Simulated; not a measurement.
# Mn(SH)2 (MnH₂S₂): charged states by level of theory

What does removing or adding an electron cost or gain for Mn(SH)2 (MnH₂S₂)? Each charged state is run at several levels.

Computed with an electronic-structure code, Gaussian basis. Level: as each input shows.

Plan: charge +1 quintet, at the geometry of the sextet (PBE0-D4/def2-TZVP, PBE-D4/def2-TZVP, r2SCAN-D4/def2-TZVP, ωB97M-V/def2-TZVP, HF/def2-TZVP, BHLYP-D4/def2-TZVP, revPBE-D4/def2-TZVP, ωB97X-V/def2-TZVP, CCSD(T)/def2-TZVPP); charge -1 quintet, at the geometry of the sextet (PBE0-D4/def2-TZVPD, PBE-D4/def2-TZVPD, r2SCAN-D4/def2-TZVPD); the starting sextet's energies come from earlier runs.

2 further runs of the same task are left out: 2 for a known fault of the program.

### Step 1. The relaxed structure

The sextet was relaxed beforehand with PBE-D4/def2-TZVP.

5 atoms, charge 0, spin multiplicity 6.

Atoms are counted from 1 here; the program's logs count them from 0.

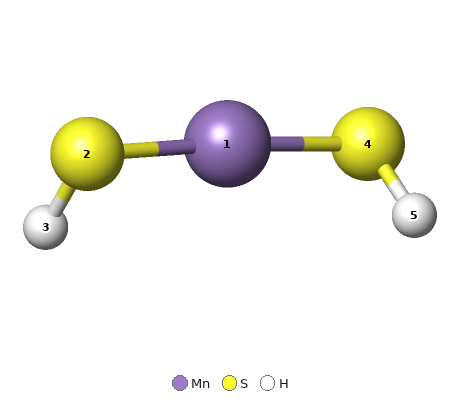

The geometry (manganese light purple, sulfur yellow, hydrogen white); atoms are numbered from 1 in the order of the file.

Formally the metal is d5. No spin-orbit coupling is included.

### Step 2. Charge +1 quintet at the fixed geometry, first pass, PBE0-D4/def2-SVP

Input file in.yaml:

```yaml
crystal:
  periodic: [false, false, false]
  atoms:
    - {symbol: Mn, position_ang: [0.212936, -0.383584, -0.013695]}
    - {symbol: S, position_ang: [0.196233, -0.402877, 2.239377]}
    - {symbol: H, position_ang: [0.564246, 0.900462, 2.341213]}
    - {symbol: S, position_ang: [0.164654, -0.246290, -2.262440]}
    - {symbol: H, position_ang: [-1.138070, 0.132300, -2.304455]}
basis:
  gaussian: {orbitals: def2-SVP}
total_charge: 1
magnetization: {spin_polarized: true, initial_magnetization: 4}
hamiltonian: {xc: pbe0, dispersion: d4}
output: {orbitals: {seedname: orbitals}}
```

On the command line:

```bash
$ dft run in.yaml --threads 2 --pin off --events-out ev --progress --plain --max-ram 4352MiB
```

The log of the run:

```text
Functional definition: PBE0
  name "PBE0"
  cite "Adamo & Barone, J. Chem. Phys. 110, 6158 (1999) doi:10.1063/1.478522"
  cite "Perdew, Burke & Ernzerhof, Phys. Rev. Lett. 77, 3865 (1996) doi:10.1103/PhysRevLett.77.3865"
  parent pbe
  parameter a = 0.25
  parameter kappa = 0.804
  parameter beta = 0.06672455060314922
  exchange = (1 - a)*pbe_x(kappa = kappa, mu = beta*pi^2/3) + a*exact_x
  correlation = pbe_c(beta = beta)
777 factors; integrals over basis functions are off by at most 1.3e-3 eV
mean field evaluation 1: about -52865.5850 eV, gradient 1.7e2 eV
mean field evaluation 2: about -51852.0225 eV, gradient 4.5e2 eV
mean field evaluation 4: about -52672.8943 eV, gradient 2.3e2 eV
mean field evaluation 8: about -52990.9208 eV, gradient 1.5e1 eV
mean field evaluation 16: about -52992.5545 eV, gradient 4.2e-5 eV
mean field evaluation 32: about -52961.8599 eV, gradient 6.7e1 eV
mean field evaluation 64: about -52992.4511 eV, gradient 3.5e0 eV
mean field evaluation 96: about -52992.5544 eV, gradient 3.6e-2 eV
mean field evaluation 128: about -52992.5529 eV, gradient 2.7e-1 eV
mean field evaluation 160: about -52992.4474 eV, gradient 3.6e0 eV
mean field evaluation 192: about -52992.4144 eV, gradient 1.7e0 eV
mean field -52992.55759287 eV, -1947.4405718923 hartree, gradient 7.5e-6 eV, S^2 6.867073; 18 other end points of the search recorded, 0 dependent functions left out
reference -52992.55764875 eV, -1947.4405739458 hartree; 31, 27 occupied and 46, 50 virtual orbitals, 777 factors
Total energy: -52992.64111791 eV, -1947.4436413811 hartree
```

Wall time 11 s (2 threads of Intel Xeon 6975P-C, shared host).

Report: HOMO -12.09 eV, LUMO -11.13 eV (over both spins); ⟨S²⟩ 6.867 (pure: 6.00); the next solution that the search met lies 0.003 eV higher. Doubts: spin contamination.

### Step 3. Charge +1 quintet at the fixed geometry, PBE0-D4/def2-TZVP

start.molden holds the orbitals of an earlier run on this state, given as this run's starting guess.

in.yaml, as its differences from that of step 2:

```diff
@@ -9,3 +9,3 @@
 basis:
-  gaussian: {orbitals: def2-SVP}
+  gaussian: {orbitals: def2-TZVP, initial_orbitals: start.molden}
 total_charge: 1
@@ -13,2 +13,3 @@
 hamiltonian: {xc: pbe0, dispersion: d4}
+scf: {omitted_lower_state_checks: [starts]}
 output: {orbitals: {seedname: orbitals}}
```

Launched as before.

The log of the run:

```text
Functional definition: PBE0
  name "PBE0"
  cite "Adamo & Barone, J. Chem. Phys. 110, 6158 (1999) doi:10.1063/1.478522"
  cite "Perdew, Burke & Ernzerhof, Phys. Rev. Lett. 77, 3865 (1996) doi:10.1103/PhysRevLett.77.3865"
  parent pbe
  parameter a = 0.25
  parameter kappa = 0.804
  parameter beta = 0.06672455060314922
  exchange = (1 - a)*pbe_x(kappa = kappa, mu = beta*pi^2/3) + a*exact_x
  correlation = pbe_c(beta = beta)
these checks for a lower state are left out or cut short: starts
1140 factors; their error is unknown
mean field evaluation 1: about -53002.2404 eV, gradient 9.4e1 eV
mean field evaluation 2: about -53004.1805 eV, gradient 3.1e0 eV
mean field evaluation 4: about -53004.4055 eV, gradient 1.3e-1 eV
mean field evaluation 8: about -53004.4056 eV, gradient 2.7e-5 eV
mean field -53004.40562306 eV, -1947.8759789708 hartree, gradient 2.7e-5 eV, S^2 6.857575; 0 other end points of the search recorded, 0 dependent functions left out
reference -53004.40565231 eV, -1947.8759800459 hartree; 31, 27 occupied and 100, 104 virtual orbitals, 1140 factors
Total energy: -53004.48912148 eV, -1947.8790474813 hartree
Checks for a lower state left out: starts
```

Run time: 3.6 s. Hardware: 2 threads of Intel Xeon 6975P-C, shared host.

HOMO -12.04 eV, LUMO -11.08 eV (over both spins); ⟨S²⟩ 6.858 (pure: 6.00). Doubts: spin contamination.

### Step 4. Charge +1 quintet at the fixed geometry, PBE-D4/def2-TZVP

in.yaml, as its differences from that of step 3:

```diff
@@ -12,3 +12,3 @@
 magnetization: {spin_polarized: true, initial_magnetization: 4}
-hamiltonian: {xc: pbe0, dispersion: d4}
+hamiltonian: {xc: pbe, dispersion: d4}
 scf: {omitted_lower_state_checks: [starts]}
```

Same command.

The log of the run:

```text
Functional definition: PBE
  name "PBE"
  cite "Perdew, Burke & Ernzerhof, Phys. Rev. Lett. 77, 3865 (1996) doi:10.1103/PhysRevLett.77.3865"
  parent pbe
  parameter kappa = 0.804
  parameter beta = 0.06672455060314922
  exchange = pbe_x(kappa = kappa, mu = beta*pi^2/3)
  correlation = pbe_c(beta = beta)
these checks for a lower state are left out or cut short: starts
1052 factors; their error is unknown
mean field evaluation 1: about -53002.0409 eV, gradient 8.6e0 eV
mean field evaluation 2: about -53002.2835 eV, gradient 7.9e-1 eV
mean field evaluation 4: about -53002.2905 eV, gradient 6.6e-2 eV
mean field evaluation 8: about -53002.2906 eV, gradient 2.2e-5 eV
mean field -53002.29061055 eV, -1947.7982536948 hartree, gradient 2.2e-5 eV, S^2 6.637107; 0 other end points of the search recorded, 0 dependent functions left out
reference -53002.29065154 eV, -1947.7982552013 hartree; 31, 27 occupied and 100, 104 virtual orbitals, 1052 factors
Total energy: -53002.38806741 eV, -1947.8018351683 hartree
Checks for a lower state left out: starts
```

It took 2.2 s on 2 threads of Intel Xeon 6975P-C, shared host.

From the report: HOMO -11.59 eV, LUMO -11.58 eV (over both spins); ⟨S²⟩ 6.637 (pure: 6.00). Doubts: spin contamination.

### Step 5. Charge +1 quintet at the fixed geometry, r2SCAN-D4/def2-TZVP

in.yaml, as its differences from that of step 4:

```diff
@@ -12,3 +12,3 @@
 magnetization: {spin_polarized: true, initial_magnetization: 4}
-hamiltonian: {xc: pbe, dispersion: d4}
+hamiltonian: {xc: r2scan, dispersion: d4}
 scf: {omitted_lower_state_checks: [starts]}
```

Same command.

The log of the run:

```text
Functional definition: r2SCAN
  name "r2SCAN"
  cite "Furness, Kaplan, Ning, Perdew & Sun, J. Phys. Chem. Lett. 11, 8208 (2020) doi:10.1021/acs.jpclett.0c02405"
  cite "Furness, Kaplan, Ning, Perdew & Sun, J. Phys. Chem. Lett. 11, 9248 (2020) doi:10.1021/acs.jpclett.0c03077"
  parent r2scan
  parameter k0 = 0.174
  parameter k1 = 0.065
  parameter a1 = 4.9479
  exchange = r2scan_x(k0 = k0, k1 = k1, a1 = a1)
  correlation = r2scan_c
these checks for a lower state are left out or cut short: starts
1052 factors; their error is unknown
mean field evaluation 1: about -53016.0230 eV, gradient 6.0e0 eV
mean field evaluation 2: about -53016.0964 eV, gradient 2.3e-1 eV
mean field evaluation 4: about -53016.0838 eV, gradient 9.6e-2 eV
mean field evaluation 8: about -53016.0838 eV, gradient 1.6e-5 eV
mean field -53016.08382317 eV, -1948.3051449093 hartree, gradient 1.6e-5 eV, S^2 6.782826; 0 other end points of the search recorded, 0 dependent functions left out
reference -53016.08383646 eV, -1948.3051453976 hartree; 31, 27 occupied and 100, 104 virtual orbitals, 1052 factors
Total energy: -53016.10565668 eV, -1948.3059472758 hartree
Checks for a lower state left out: starts
```

Wall time 4.3 s (2 threads of Intel Xeon 6975P-C, shared host).

Report: HOMO -11.64 eV, LUMO -11.60 eV (over both spins); ⟨S²⟩ 6.783 (pure: 6.00). Doubts: spin contamination.

### Step 6. Charge +1 quintet at the fixed geometry, ωB97M-V/def2-TZVP

in.yaml, as its differences from that of step 5:

```diff
@@ -12,3 +12,3 @@
 magnetization: {spin_polarized: true, initial_magnetization: 4}
-hamiltonian: {xc: r2scan, dispersion: d4}
+hamiltonian: {xc: {name: wB97M-V}}
 scf: {omitted_lower_state_checks: [starts]}
```

Launched as before.

The log of the run:

```text
Functional definition: wB97M-V
  name "wB97M-V"
  cite "Mardirossian & Head-Gordon, J. Chem. Phys. 144, 214110 (2016) doi:10.1063/1.4952647"
  cite "Becke, J. Chem. Phys. 107, 8554 (1997) doi:10.1063/1.475007"
  cite "Vydrov & Van Voorhis, J. Chem. Phys. 133, 244103 (2010) doi:10.1063/1.3521275"
  # Of w^i u^j: cxij and so on, Table III.
  parameter omega = 0.3/bohr
  parameter cx = 0.15
  parameter cx01 = 1.007
  parameter cx10 = 0.259
  parameter css00 = 0.443
  parameter css04 = -1.437
  parameter css10 = -4.535
  parameter css20 = -3.390
  parameter css43 = 4.278
  parameter cos00 = 1.000
  parameter cos10 = 1.358
  parameter cos20 = 2.924
  parameter cos21 = -8.812
  parameter cos60 = -1.390
  parameter cos61 = 9.142
  parameter b = 6.0
  parameter c = 0.01
  gx(w, u) = 1 - cx + cx01*u + cx10*w
  gss(w, u) = css00 + css04*u^4 + css10*w + css20*w^2 + css43*w^4*u^3
  gos(w, u) = cos00 + cos10*w + (cos20 + cos21*u)*w^2 + (cos60 + cos61*u)*w^6
  exchange = spin_sum(e_x_unif_sr(omega)*gx(b97_w, b97_u_x)) + cx*exact_x_sr(omega) + exact_x_lr(omega)
  correlation = spin_sum(e_c_pw_mod_same_spin*gss(b97_w, b97_u_same))
      + integral(e_c_pw_mod_opposite_spin*gos(b97_w_opposite, b97_u_opposite)) + vv10(b, c)
these checks for a lower state are left out or cut short: starts
1088 factors; their error is unknown
206 factors; integrals over basis functions are off by at most 5.1e-5 eV
mean field evaluation 1: about -53013.8360 eV, gradient 7.7e0 eV
mean field evaluation 2: about -53013.9336 eV, gradient 1.7e-1 eV
mean field evaluation 4: about -53014.0700 eV, gradient 1.5e0 eV
mean field evaluation 8: about -53014.1366 eV, gradient 2.2e-2 eV
mean field -53014.13662838 eV, -1948.2335868206 hartree, gradient 1.8e-5 eV, S^2 6.873861; 0 other end points of the search recorded, 0 dependent functions left out
reference -53014.13667364 eV, -1948.2335884839 hartree; 31, 27 occupied and 100, 104 virtual orbitals, 1088 factors
Total energy: -53014.13667364 eV, -1948.2335884839 hartree
Checks for a lower state left out: starts
```

It took 23 s on 2 threads of Intel Xeon 6975P-C, shared host; peak memory 0.84 GiB.

From the report: HOMO -13.71 eV, LUMO -9.46 eV (over both spins); ⟨S²⟩ 6.874 (pure: 6.00). Doubts: spin contamination.

### Step 7. Charge +1 quintet at the fixed geometry, HF/def2-TZVP

in.yaml, as its differences from that of step 6:

```diff
@@ -12,3 +12,3 @@
 magnetization: {spin_polarized: true, initial_magnetization: 4}
-hamiltonian: {xc: {name: wB97M-V}}
+hamiltonian: {xc: hf}
 scf: {omitted_lower_state_checks: [starts]}
```

Same command.

The log of the run:

```text
Functional definition: HF
  name "HF"
  cite "Fock, Z. Phys. 61, 126 (1930) doi:10.1007/BF01340294"
  parent pbe
  exchange = exact_x
  correlation = 0
these checks for a lower state are left out or cut short: starts
958 factors; integrals over basis functions are off by at most 1.0e-3 eV
mean field evaluation 1: about -52948.0498 eV, gradient 2.5e1 eV
mean field evaluation 2: about -52949.3110 eV, gradient 1.4e0 eV
mean field evaluation 4: about -52949.8696 eV, gradient 3.8e0 eV
mean field evaluation 8: about -52950.0514 eV, gradient 2.1e-4 eV
mean field -52950.05135357 eV, -1945.8784964099 hartree, gradient 2.9e-5 eV, S^2 7.017932; 0 other end points of the search recorded, 0 dependent functions left out
reference -52950.05135357 eV, -1945.8784964099 hartree; 31, 27 occupied and 100, 104 virtual orbitals, 958 factors
Total energy: -52950.05135357 eV, -1945.8784964099 hartree
Checks for a lower state left out: starts
```

It took 2.8 s on 2 threads of Intel Xeon 6975P-C, shared host.

Report: HOMO -13.69 eV, LUMO -7.17 eV (over both spins); ⟨S²⟩ 7.018 (pure: 6.00). Doubts: spin contamination.

### Step 8. Charge +1 quintet at the fixed geometry, BHLYP-D4/def2-TZVP

in.yaml, as its differences from that of step 7:

```diff
@@ -12,3 +12,3 @@
 magnetization: {spin_polarized: true, initial_magnetization: 4}
-hamiltonian: {xc: hf}
+hamiltonian: {xc: {name: BHLYP}, dispersion: d4}
 scf: {omitted_lower_state_checks: [starts]}
```

Same command.

The log of the run:

```text
Functional definition: BHLYP
  name "BHLYP"
  cite "Becke, J. Chem. Phys. 98, 1372 (1993) doi:10.1063/1.464304"
  cite "Becke, Phys. Rev. A 38, 3098 (1988) doi:10.1103/PhysRevA.38.3098"
  cite "Lee, Yang & Parr, Phys. Rev. B 37, 785 (1988) doi:10.1103/PhysRevB.37.785"
  parameter a = 0.5
  exchange = (1 - a)*b88_x + a*exact_x
  correlation = lyp_c
these checks for a lower state are left out or cut short: starts
958 factors; integrals over basis functions are off by at most 1.0e-3 eV
mean field evaluation 1: about -53016.5066 eV, gradient 7.5e0 eV
mean field evaluation 2: about -53016.6664 eV, gradient 2.7e-1 eV
mean field evaluation 4: about -53016.8267 eV, gradient 7.3e-3 eV
mean field evaluation 8: about -53016.8268 eV, gradient 1.2e-4 eV
mean field evaluation 16: about -53016.8268 eV, gradient 2.5e-5 eV
mean field -53016.82676576 eV, -1948.3324475457 hartree, gradient 6.3e-6 eV, S^2 6.925234; 0 other end points of the search recorded, 0 dependent functions left out
reference -53016.82692589 eV, -1948.3324534306 hartree; 31, 27 occupied and 100, 104 virtual orbitals, 958 factors
Total energy: -53016.98016603 eV, -1948.3380849018 hartree
Checks for a lower state left out: starts
```

Run time: 8.5 s. Hardware: 2 threads of Intel Xeon 6975P-C, shared host.

HOMO -12.28 eV, LUMO -10.42 eV (over both spins); ⟨S²⟩ 6.925 (pure: 6.00). Doubts: spin contamination.

### Step 9. Charge +1 quintet at the fixed geometry, revPBE-D4/def2-TZVP

in.yaml, as its differences from that of step 8:

```diff
@@ -12,3 +12,3 @@
 magnetization: {spin_polarized: true, initial_magnetization: 4}
-hamiltonian: {xc: {name: BHLYP}, dispersion: d4}
+hamiltonian: {xc: {name: revPBE}, dispersion: d4}
 scf: {omitted_lower_state_checks: [starts]}
```

The command is unchanged.

The log of the run:

```text
Functional definition: revPBE
  name "revPBE"
  cite "Zhang & Yang, Phys. Rev. Lett. 80, 890 (1998) doi:10.1103/PhysRevLett.80.890"
  cite "Perdew, Burke & Ernzerhof, Phys. Rev. Lett. 77, 3865 (1996) doi:10.1103/PhysRevLett.77.3865"
  parameter kappa = 1.245
  parameter beta = 0.06672455060314922
  exchange = pbe_x(kappa = kappa, mu = beta*pi^2/3)
  correlation = pbe_c(beta = beta)
these checks for a lower state are left out or cut short: starts
1052 factors; their error is unknown
mean field evaluation 1: about -53011.2730 eV, gradient 7.4e0 eV
mean field evaluation 2: about -53011.4831 eV, gradient 7.0e-1 eV
mean field evaluation 4: about -53011.4863 eV, gradient 6.1e-2 eV
mean field evaluation 8: about -53011.4864 eV, gradient 2.0e-5 eV
mean field -53011.48635471 eV, -1948.1361910595 hartree, gradient 2.0e-5 eV, S^2 6.652996; 0 other end points of the search recorded, 0 dependent functions left out
reference -53011.48640605 eV, -1948.1361929464 hartree; 31, 27 occupied and 100, 104 virtual orbitals, 1052 factors
Total energy: -53011.71924209 eV, -1948.1447495131 hartree
Checks for a lower state left out: starts
```

It took 2 s on 2 threads of Intel Xeon 6975P-C, shared host.

Report: HOMO -11.52 eV, LUMO -11.51 eV (over both spins); ⟨S²⟩ 6.653 (pure: 6.00). Doubts: spin contamination.

### Step 10. Charge +1 quintet at the fixed geometry, ωB97X-V/def2-TZVP

in.yaml, as its differences from that of step 9:

```diff
@@ -12,3 +12,3 @@
 magnetization: {spin_polarized: true, initial_magnetization: 4}
-hamiltonian: {xc: {name: revPBE}, dispersion: d4}
+hamiltonian: {xc: {name: wB97X-V}}
 scf: {omitted_lower_state_checks: [starts]}
```

Launched as before.

The log of the run:

```text
Functional definition: wB97X-V
  name "wB97X-V"
  cite "Mardirossian & Head-Gordon, Phys. Chem. Chem. Phys. 16, 9904 (2014) doi:10.1039/C3CP54374A"
  cite "Becke, J. Chem. Phys. 107, 8554 (1997) doi:10.1063/1.475007"
  cite "Vydrov & Van Voorhis, J. Chem. Phys. 133, 244103 (2010) doi:10.1063/1.3521275"
  parameter omega = 0.3/bohr
  parameter cx = 0.167
  parameter cx1 = 0.603
  parameter cx2 = 1.194
  parameter css0 = 0.556
  parameter css1 = -0.257
  parameter cos0 = 1.219
  parameter cos1 = -1.850
  parameter b = 6.0
  parameter c = 0.01
  exchange = spin_sum(e_x_unif_sr(omega)*poly(b97_u_x, 1 - cx, cx1, cx2)) + cx*exact_x_sr(omega) + exact_x_lr(omega)
  correlation = spin_sum(e_c_pw_same_spin*poly(b97_u_same, css0, css1))
      + integral(e_c_pw_opposite_spin*poly(b97_u_opposite, cos0, cos1)) + vv10(b, c)
these checks for a lower state are left out or cut short: starts
1102 factors; their error is unknown
206 factors; integrals over basis functions are off by at most 5.1e-5 eV
mean field evaluation 1: about -53009.6860 eV, gradient 2.6e0 eV
mean field evaluation 2: about -53009.7515 eV, gradient 1.0e-1 eV
mean field evaluation 4: about -53009.9427 eV, gradient 1.5e0 eV
mean field evaluation 8: about -53010.0339 eV, gradient 6.4e-3 eV
mean field -53010.03394857 eV, -1948.0828161184 hartree, gradient 2.2e-5 eV, S^2 6.875012; 0 other end points of the search recorded, 0 dependent functions left out
reference -53010.03394742 eV, -1948.0828160761 hartree; 31, 27 occupied and 100, 104 virtual orbitals, 1102 factors
Total energy: -53010.03394742 eV, -1948.0828160761 hartree
Checks for a lower state left out: starts
```

Wall time 19 s (2 threads of Intel Xeon 6975P-C, shared host); peak memory 0.79 GiB.

HOMO -13.93 eV, LUMO -9.35 eV (over both spins); ⟨S²⟩ 6.875 (pure: 6.00). Doubts: spin contamination.

### Step 11. Charge +1 quintet at the fixed geometry, CCSD(T)/def2-TZVPP

in.yaml, as its differences from that of step 10:

```diff
@@ -9,7 +9,7 @@
 basis:
-  gaussian: {orbitals: def2-TZVP, initial_orbitals: start.molden}
+  gaussian: {orbitals: def2-TZVPP, initial_orbitals: start.molden}
 total_charge: 1
 magnetization: {spin_polarized: true, initial_magnetization: 4}
-hamiltonian: {xc: {name: wB97X-V}}
-scf: {omitted_lower_state_checks: [starts]}
+correlation: {method: ccsd_t}
+scf: {omitted_lower_state_checks: [starts, cluster_reference]}
 output: {orbitals: {seedname: orbitals}}
```

Same command.

The log of the run:

```text
Functional definition: HF
  name "HF"
  cite "Fock, Z. Phys. 61, 126 (1930) doi:10.1007/BF01340294"
  parent pbe
  exchange = exact_x
  correlation = 0
these checks for a lower state are left out or cut short: starts, cluster_reference
1083 factors; integrals over basis functions are off by at most 1.1e-3 eV
mean field evaluation 1: about -52948.0794 eV, gradient 2.5e1 eV
mean field evaluation 2: about -52949.4051 eV, gradient 1.5e0 eV
mean field evaluation 4: about -52949.9713 eV, gradient 3.7e0 eV
mean field evaluation 8: about -52950.1449 eV, gradient 1.8e-4 eV
mean field -52950.14488017 eV, -1945.8819334491 hartree, gradient 2.7e-6 eV, S^2 7.017397; 0 other end points of the search recorded, 0 dependent functions left out
15 core orbitals not correlated: weight in the atoms' cores, before any rotation towards them, 1.000 or more for the frozen orbitals, at most 0.000 for the correlated occupied ones
reference -52950.14488017 eV, -1945.8819334491 hartree; 16, 12 occupied and 145, 149 virtual orbitals, 1083 factors
second order -21.11599905 eV of doubles, -0.00000000 eV of singles
cycle   1  -21.63639520 eV  change   -5.2e-1 eV  update   1.1e-1
cycle   2  -22.15493195 eV  change   -5.2e-1 eV  update   3.6e-2
cycle   3  -22.30149687 eV  change   -1.5e-1 eV  update   3.3e-2
cycle   4  -22.31160205 eV  change   -1.0e-2 eV  update   1.8e-2
cycle   5  -22.31770059 eV  change   -6.1e-3 eV  update   1.3e-2
cycle   6  -22.33724841 eV  change   -2.0e-2 eV  update   6.8e-3
cycle   7  -22.34184267 eV  change   -4.6e-3 eV  update   3.6e-3
cycle   8  -22.34290772 eV  change   -1.1e-3 eV  update   1.8e-3
cycle   9  -22.34341084 eV  change   -5.0e-4 eV  update   1.3e-3
cycle  10  -22.34304867 eV  change    3.6e-4 eV  update   8.9e-4
cycle  11  -22.34305227 eV  change   -3.6e-6 eV  update   7.2e-4
cycle  12  -22.34369903 eV  change   -6.5e-4 eV  update   4.9e-4
cycle  13  -22.34365959 eV  change    3.9e-5 eV  update   3.5e-4
cycle  14  -22.34384221 eV  change   -1.8e-4 eV  update   2.3e-4
cycle  15  -22.34371332 eV  change    1.3e-4 eV  update   1.7e-4
cycle  16  -22.34372491 eV  change   -1.2e-5 eV  update   1.4e-4
cycle  17  -22.34374706 eV  change   -2.2e-5 eV  update   1.0e-4
cycle  18  -22.34377153 eV  change   -2.4e-5 eV  update   8.1e-5
cycle  19  -22.34375087 eV  change    2.1e-5 eV  update   5.2e-5
cycle  20  -22.34374631 eV  change    4.6e-6 eV  update   4.3e-5
cycle  21  -22.34372106 eV  change    2.5e-5 eV  update   3.2e-5
cycle  22  -22.34371467 eV  change    6.4e-6 eV  update   2.7e-5
perturbative correction -0.81951901 eV, -0.0301167683 hartree
Total energy: -52973.30811386 eV, -1946.7331665864 hartree
Checks for a lower state left out: starts, cluster_reference
```

Run time: 3.7 min. Hardware: 2 threads of Intel Xeon 6975P-C, shared host; peak memory 2.1 GiB.

Report: Hartree-Fock HOMO -13.72 eV, LUMO -7.18 eV (over both spins); ⟨S²⟩ 7.017 (pure: 6.00); T1 0.026. Doubts: spin contamination.

(Continued in part 2 of 2.)
